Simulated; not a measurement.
**MnH2O2 (model structure): convergence and level of theory in optics**

Aim: to see which settings the spectrum of MnH2O2 (model structure) depends on, and what each costs. The cell was made here by substitution or stacking, whether or not such a phase is known.

Calculated with an electronic-structure code; DFT, PBE+U, plane-wave PAW, default files, scalar-relativistic, independent-particle optical response without local fields.

### 1. Set-up

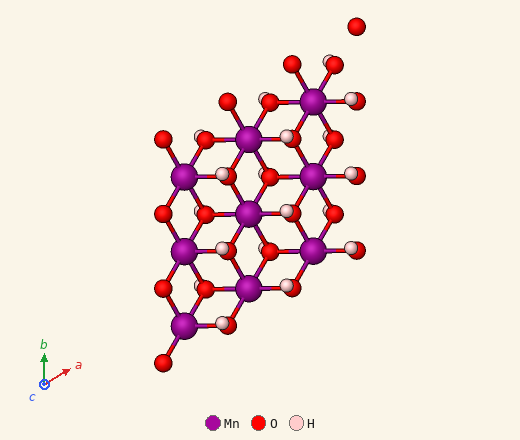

Start, viewed from above; manganese purple, oxygen red, hydrogen pink. 3×3×1 cells are drawn. Bonds to atoms that aren't drawn are left out. Some periodic images of atoms are drawn too.

The cell holds 5 atoms: 1 Mn, 2 O and 2 H. Cell: a = 3.164 Å, b = 3.164 Å, c = 31.699 Å, α = 90.0°, β = 90.0°, γ = 59.8°. All Mg replaced by Mn in a single layer of MgH2O2. Vacuum lies along c. The height across the vacuum is the one that the program set for its solve, not the one typed.

### 2. Relaxation

Spectra hang on bond lengths, so the cell is first brought to its minimum.

This step: DFT, PBE+U, plane-wave PAW, default files, scalar-relativistic, relaxation.

File input.yaml:

```yaml
crystal:
  lattice:
    - [3.16369879, 0.0, 0.0]
    - [1.59233085, 2.73376525, 0.0]
    - [0.0, 0.0, 19.97103023]
  atoms:
    - { symbol: Mn, position: [0.32734111, 0.33081311, 0.5], spin: 4.0 }
    - { symbol: O, position: [0.0, 0.0, 0.55225591] }
    - { symbol: O, position: [0.65815421, 0.65815421, 0.44774409] }
    - { symbol: H, position: [0.91421383, 0.07616783, 0.59888556] }
    - { symbol: H, position: [0.58198638, 0.74394038, 0.40111444] }
  periodic: [true, true, false]
magnetization:
  spin_polarized: true
kpoints:
  mp_grid: { grid: [10, 10, 1] }
scf:
  occupations: { method: fermi_dirac, width: 0.05 }
hamiltonian:
  xc: pbe
  pseudopotentials: { kind: paw }
  hubbard: [{ species: Mn, l: d, u_eff: 3.9 }]
output:
  forces: true
  stress: true
relax:
  f_tol: 0.02
  max_steps: 50
  cell: {}
```

Run with:

```
> dft run input.yaml --threads 4 --pin off --max-ram 8192MiB --backend cpu --events-out ev --progress --plain --runs-dir out
```

Numbers of over 12 decimals in the logs are rounded to 6 here.

What it wrote:

```text
[...]
cell:  # Å, volume = 315.5303 Å³
    - [3.390500, -0.00602453, 0]
    - [1.701277, 2.932777, 0]
    - [0, 0, 31.699386]
  atoms:
    - { symbol: Mn, position: [0.296345, 0.361809, 0.315007] }
    - { symbol: O, position: [-0.036966, 0.028498, 0.348706] }
    - { symbol: O, position: [0.629656, 0.695120, 0.281307] }
    - { symbol: H, position: [0.962976, 0.028470, 0.379203] }
    - { symbol: H, position: [0.629684, 0.695178, 0.250810] }
[key lines of the parts left out:]
SCF converged after 9 iterations
Magnetization: 5.0000 μB (17.0000 up, 12.0000 down)
Free energy (F): -5065.388602 eV
Fermi energy:    -2.339886 eV
P = ½ c Tr σ = 0.0241 N/m
```

Elapsed: 72 s, on 4 threads of Intel Xeon Platinum 8488C (Sapphire Rapids), shared host; peak memory 0.99 GiB.

With the open boundary the program solves in a cell lengthened to 31.7 Å along the normal; volumes below are of that cell.

The steps of the relaxation:

```
step  energy less that of the first step (eV)  largest force component (eV/Å)  volume (Å³)
   1                                   0.0000                          1.3161       274.16
   2                                  -0.2905                          0.4827       289.49
   3                                  -0.3648                          0.2527       306.22
   4                                  -0.3440                          1.1849       307.75
   5                                  -0.3698                          0.0766       306.93
   6                                  -0.3753                          0.0069       308.62
  7*                                  -0.4270                          0.0148       308.62
   8                                  -0.4283                          0.0966       313.98
   9                                  -0.4276                          0.0016       315.53
 10*                                  -0.4332                          0.0003       315.53
 10*                                  -0.4332                          0.0003       315.53
```

Relaxation steps marked * repeat the geometry before them on a plane-wave basis chosen anew for their cell, so energy and pressure can jump there. Relaxation step 4 was tried and not accepted.

Forces are held to the 2 operations that the run works with; a distortion that breaks them can't arise in this run.

```
cell as run  before  after  change
      a (Å)   3.164  3.391  +7.2 %
      b (Å)   3.164  3.391  +7.2 %
      γ (°)   59.78  59.98  +0.3 %
```

The atoms that moved most (Å, along periodic axes as changes of fractional coordinates times the final cell, across vacuum about the mean position):

```
atom      dx      dy      dz  length
  H5   0.079  -0.143  -0.060   0.174
  H4   0.084  -0.140   0.060   0.174
  O2  -0.077   0.084   0.025   0.116
  O3  -0.034   0.109  -0.025   0.116
 Mn1  -0.052   0.091   0.000   0.105
```

Final coordinates:

```xyz
5
Lattice="3.3905 -0.0060 0.0000 1.7013 2.9328 0.0000 0.0000 0.0000 31.6994" Properties=species:S:1:pos:R:3
Mn    1.6203    1.0593    9.9855
O    -0.0768    0.0838   11.0538
O     3.3174    2.0348    8.9173
H     3.3134    0.0777   12.0205
H     3.3176    2.0350    7.9505
```

The relaxation ends with a largest force component of 3.4e-4 eV/Å.

### 3. Spectrum

The spectrum is a sum over vertical transitions between filled and empty bands at the fixed density, so many empty bands are needed.

This step: DFT, PBE+U, plane-wave PAW, default files, scalar-relativistic, independent-particle optical response without local fields.

File input.yaml:

```yaml
crystal:
  lattice:
    - [3.3904999965, -0.0060245319, 0.0]
    - [1.7012770313, 2.9327773498, 0.0]
    - [0.0, 0.0, 19.07]
  atoms:
    - { symbol: Mn, position: [0.2963448491, 0.3618093629, 0.5], spin: 4.0 }
    - { symbol: O, position: [-0.0369655249, 0.0284981988, 0.5560172469] }
    - { symbol: O, position: [0.6296560132, 0.6951197369, 0.4439827531] }
    - { symbol: H, position: [0.9629762406, 0.02847026, 0.6067116715] }
    - { symbol: H, position: [0.629683952, 0.6951779714, 0.3932883285] }
magnetization:
  spin_polarized: true
kpoints:
  mp_grid: { grid: [9, 9, 1] }
scf:
  occupations: { method: gaussian, width: 0.02 }
hamiltonian:
  xc: pbe
  pseudopotentials: { kind: paw }
  hubbard: [{ species: Mn, l: d, u_eff: 3.9 }]
output:
  optics:
    e_range: [0, 12]
    de: 0.05
    sigma: 0.1
    nscf_kmesh: { grid: [12, 12, 1] }
    bands: { spectra_wanted_up_to: 12 }
```

What it wrote:

```text
[...]
Crystal: 5 atoms, lattice volume = 189.820 Å³
Basis set: ecut = 420 eV, 3723 PW (Γ)
Bands: 22, of which v1, the nominal top of the filled ones, is band 15 counted from 1 (14 counted from 0)
[...]
k-points: 25 of 81 (time reversal used)
[...]
SCF 1 converged in 15 iterations: F = -5065.388558 eV  dr2 = 8.08e-13
[...]
SCF converged after 15 iterations
Magnetization: 5.0000 μB (17.0000 up, 12.0000 down)
[...]
Free energy (F): -5065.388558 eV
[...]
Fermi energy:    -0.228147 eV
[...]
(head of the table of spectra)
# eps_inf(xx yy zz) = 1.585595 1.585574 1.533866
# eps_inf_bands = all
# eps_inf_summed_bands(xx yy zz) = 1.524924 1.524904 1.484404
# eps_inf_completed(xx yy zz) = 1.585595 1.585574 1.533866
# k_sum = mesh_cells
# eps2_relative_error = 0.0013
# eps_inf_relative_error = 0.0055
# f_sum_n_eff(xx yy zz) = 10.072838 10.072691 12.178541 of n_electrons = 29.000000
# f_sum_n_eff_momentum_only(xx yy zz) = 7.823698 7.824478 9.849816
# n_bands = 48
# n_bands_set_by = photon_energy
# valid_up_to_ev = 16.757953
# evaluated_top_ev = 101.400000
# all_electron_strengths = true
# band_completion = completed
# lanczos_steps = 9
# wanted_up_to_ev = 12.000000
# change_inside_cells = 0.0008 (estimated)
```

Elapsed: 36 s, on 4 threads; peak memory 1.7 GiB; 2.3 min of CPU time.

Numbers from this step:

```
magnetization                                         : 5.000 μB
absolute magnetization                                : 5.000 μB
site moments                                          : 4.314, 0.02409, 0.02409, 0.003072, 0.003072 μB
static polarisability along x                         : 0.8887 Å
onset (0.5 % absorbance, or the direct gap if higher) : 3.488 eV
least direct gap on the mesh                          : 1.538 eV
bands summed                                          : 48
spectra valid up to                                   : 16.76 eV
program's estimate of the k-sum error in Im epsilon   : 0.13 %
electrons in the f-sum                                : 10.07
```

The absorbance of the free sheet, E ∥ x or y has structure finer than the step of the table below, so its rows give means over 0.5 eV, whole bins alone (the curve runs from 0 to 12 eV). Peaks (eV: height): 8.25: 5.65, 8.70: 6.00, 9.95: 3.93.

Table of absorbance of the free sheet, E ∥ x or y by photon energy; means over each step:

```
photon energy (eV)  absorbance of the free sheet, E ∥ x or y (%)
               1.0                                             0
               1.5                                        0.0119
               2.0                                         0.130
               2.5                                         0.419
               3.0                                         0.342
               3.5                                         0.738
               4.0                                          1.45
               4.5                                          1.15
               5.0                                          1.06
               5.5                                          1.40
               6.0                                          1.48
               6.5                                          2.59
               7.0                                          3.73
               7.5                                          4.18
               8.0                                          5.17
               8.5                                          4.96
               9.0                                          5.46
               9.5                                          3.56
              10.0                                          3.58
              10.5                                          3.41
              11.0                                          4.81
              11.5                                          5.43
```

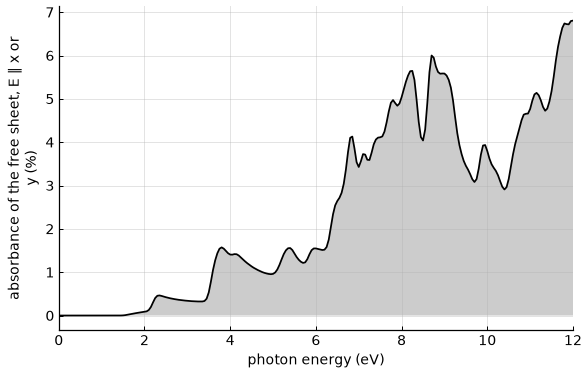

Absorbance of the free sheet, E ∥ x or y, plotted against photon energy.

### 4. Functional LDA

Another local or semilocal functional on the same cell shows how much of the result is the choice of functional.

This step: DFT, LDA+U, plane-wave PAW, default files, scalar-relativistic, independent-particle optical response without local fields.

Changes to input.yaml since step 3:

```diff
@@ -18,3 +18,3 @@
 hamiltonian:
-  xc: pbe
+  xc: lda
   pseudopotentials: { kind: paw }
```

What it wrote:

```text
[...]
Crystal: 5 atoms, lattice volume = 189.820 Å³
Basis set: ecut = 420 eV, 3723 PW (Γ)
Bands: 22, of which v1, the nominal top of the filled ones, is band 15 counted from 1 (14 counted from 0)
[...]
k-points: 25 of 81 (time reversal used)
[...]
SCF 1 converged in 16 iterations: F = -4981.915793 eV  dr2 = 1.22e-12
[...]
SCF converged after 16 iterations
Magnetization: 5.0000 μB (17.0000 up, 12.0000 down)
[...]
Free energy (F): -4981.915793 eV
[...]
Fermi energy:    -0.440228 eV
[...]
(head of the table of spectra)
# eps_inf(xx yy zz) = 1.626938 1.626907 1.550065
# eps_inf_bands = all
# eps_inf_summed_bands(xx yy zz) = 1.565526 1.565498 1.499496
# eps_inf_completed(xx yy zz) = 1.626938 1.626907 1.550065
# k_sum = mesh_cells
# eps2_relative_error = 0.0015
# eps_inf_relative_error = 0.0054
# f_sum_n_eff(xx yy zz) = 10.118588 10.118136 12.129387 of n_electrons = 29.000000
# f_sum_n_eff_momentum_only(xx yy zz) = 7.936232 7.936412 9.844913
# n_bands = 47
# n_bands_set_by = photon_energy
# valid_up_to_ev = 16.725186
# evaluated_top_ev = 100.700000
# all_electron_strengths = true
# band_completion = completed
# lanczos_steps = 9
# wanted_up_to_ev = 12.000000
# change_inside_cells = 0.0008 (estimated)
```

Elapsed: 37 s, on 4 threads; peak memory 1.7 GiB.

Read-outs, printed or worked out from the files:

```
site moments                                          : 4.288, 0.02476, 0.02476, 0.002712, 0.002712 μB
static polarisability along x                         : 0.9514 Å
onset (0.5 % absorbance, or the direct gap if higher) : 2.294 eV
strongest absorbance peak                             : 11.84 eV
peak absorbance                                       : 7.133 %
least direct gap on the mesh                          : 1.496 eV
bands summed                                          : 47
spectra valid up to                                   : 16.73 eV
program's estimate of the k-sum error in Im epsilon   : 0.15 %
electrons in the f-sum                                : 10.12
```

The absorbance of the free sheet has structure finer than the step of the table below, so its rows give means over 0.5 eV, whole bins alone (the curve runs from 0 to 12 eV). Peaks (eV: height): base run 8.25: 5.65, 8.70: 6.00, 9.95: 3.93; functional LDA 7.95: 5.96, 8.55: 5.81, 9.85: 4.23, 11.85: 7.13.

The runs together. The absorbance of the free sheet by photon energy; means over each step:

```
photon energy (eV)  base run (%)  functional LDA (%)
               1.0             0                   0
               1.5        0.0119              0.0169
               2.0         0.130               0.128
               2.5         0.419               0.517
               3.0         0.342               0.429
               3.5         0.738               0.827
               4.0          1.45                1.66
               4.5          1.15                1.35
               5.0          1.06                1.19
               5.5          1.40                1.58
               6.0          1.48                1.84
               6.5          2.59                3.42
               7.0          3.73                3.94
               7.5          4.18                4.73
               8.0          5.17                5.36
               8.5          4.96                5.06
               9.0          5.46                4.80
               9.5          3.56                3.58
              10.0          3.58                3.88
              10.5          3.41                3.76
              11.0          4.81                5.23
              11.5          5.43                6.23
```

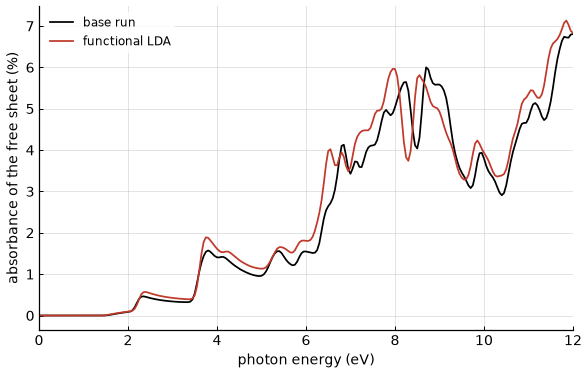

Absorbance of the free sheet against photon energy.

The static polarisability goes from 0.889 to 0.951 Å, the least direct gap goes from 1.54 to 1.50 eV and the onset goes from 3.49 to 2.29 eV, at about the same cost.

### 5. Line width, 0.03 eV

Only the lines' width or shape changes, not the transitions.

This step: DFT, PBE+U, plane-wave PAW, default files, scalar-relativistic, independent-particle optical response without local fields.

Changes to input.yaml since step 4:

```diff
@@ -18,3 +18,3 @@
 hamiltonian:
-  xc: lda
+  xc: pbe
   pseudopotentials: { kind: paw }
@@ -25,3 +25,3 @@
     de: 0.05
-    sigma: 0.1
+    sigma: 0.03
     nscf_kmesh: { grid: [12, 12, 1] }
```

What it wrote:

```text
[...]
Crystal: 5 atoms, lattice volume = 189.820 Å³
Basis set: ecut = 420 eV, 3723 PW (Γ)
Bands: 22, of which v1, the nominal top of the filled ones, is band 15 counted from 1 (14 counted from 0)
[...]
k-points: 25 of 81 (time reversal used)
[...]
SCF 1 converged in 15 iterations: F = -5065.388558 eV  dr2 = 8.08e-13
[...]
SCF converged after 15 iterations
Magnetization: 5.0000 μB (17.0000 up, 12.0000 down)
[...]
Free energy (F): -5065.388558 eV
[...]
Fermi energy:    -0.228147 eV
[...]
(head of the table of spectra)
# eps_inf(xx yy zz) = 1.585723 1.585699 1.533810
# eps_inf_bands = all
# eps_inf_summed_bands(xx yy zz) = 1.523173 1.523152 1.482451
# eps_inf_completed(xx yy zz) = 1.585723 1.585699 1.533810
# k_sum = mesh_cells
# eps2_relative_error = 0.0010
# eps_inf_relative_error = 0.0055
# f_sum_n_eff(xx yy zz) = 9.957130 9.956600 12.037882 of n_electrons = 29.000000
# f_sum_n_eff_momentum_only(xx yy zz) = 7.732554 7.733104 9.735367
# n_bands = 47
# n_bands_set_by = photon_energy
# valid_up_to_ev = 16.783552
# evaluated_top_ev = 100.900000
# all_electron_strengths = true
# band_completion = completed
# lanczos_steps = 9
# wanted_up_to_ev = 12.000000
# change_inside_cells = 0.0008 (estimated)
```

It took 39 s on 4 threads; peak memory 1.7 GiB.

Numbers from this step:

| Item | Value |
| --- | --- |
| site moments | 4.314, 0.02409, 0.02409, 0.003072, 0.003072 μB |
| static polarisability along x | 0.8889 Å |
| onset (0.5 % absorbance, or the direct gap if higher) | 2.248 eV |
| least direct gap on the mesh | 1.538 eV |
| spectra valid up to | 16.78 eV |
| program's estimate of the k-sum error in Im epsilon | 0.1 % |
| electrons in the f-sum | 9.957 |

The absorbance of the free sheet has structure finer than the step of the table below, so its rows give means over 0.5 eV, whole bins alone (the curve runs from 0 to 12 eV). Peaks (eV: height): base run 8.25: 5.65, 8.70: 6.00, 9.95: 3.93; line width, 0.03 eV 6.85: 4.74, 7.10: 4.47, 8.30: 6.10, 8.70: 6.91, 9.95: 4.18, 11.10: 5.35, 11.80: 7.09.

The runs together. The absorbance of the free sheet by photon energy; means over each step:

```
photon energy (eV)  base run (%)  line width, 0.03 eV (%)
               1.0             0                        0
               1.5        0.0119                   0.0112
               2.0         0.130                    0.125
               2.5         0.419                    0.427
               3.0         0.342                    0.341
               3.5         0.738                    0.734
               4.0          1.45                     1.46
               4.5          1.15                     1.14
               5.0          1.06                     1.04
               5.5          1.40                     1.40
               6.0          1.48                     1.48
               6.5          2.59                     2.56
               7.0          3.73                     3.76
               7.5          4.18                     4.17
               8.0          5.17                     5.19
               8.5          4.96                     4.99
               9.0          5.46                     5.47
               9.5          3.56                     3.50
              10.0          3.58                     3.60
              10.5          3.41                     3.38
              11.0          4.81                     4.86
              11.5          5.43                     5.39
```

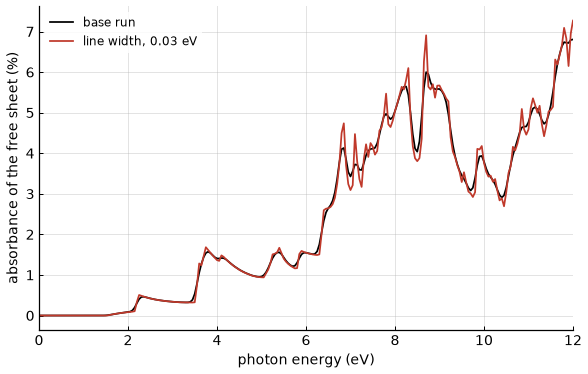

Absorbance of the free sheet against photon energy.

The static polarisability stays at 0.889 Å, the least direct gap stays at 1.54 eV and the onset goes from 3.49 to 2.25 eV, at about the same cost.

(Part 1 of 2 ends here.)

[Logs are printed without paths, hosts, clocks, repeated set-up lines and the standing remarks that a program may print on its own settings, such as how far it seeks lower states.]

[Hosts, paths, dates, database ids (printed as entryN), source tags and the programs' standing remarks are cut or masked in the printed files.]
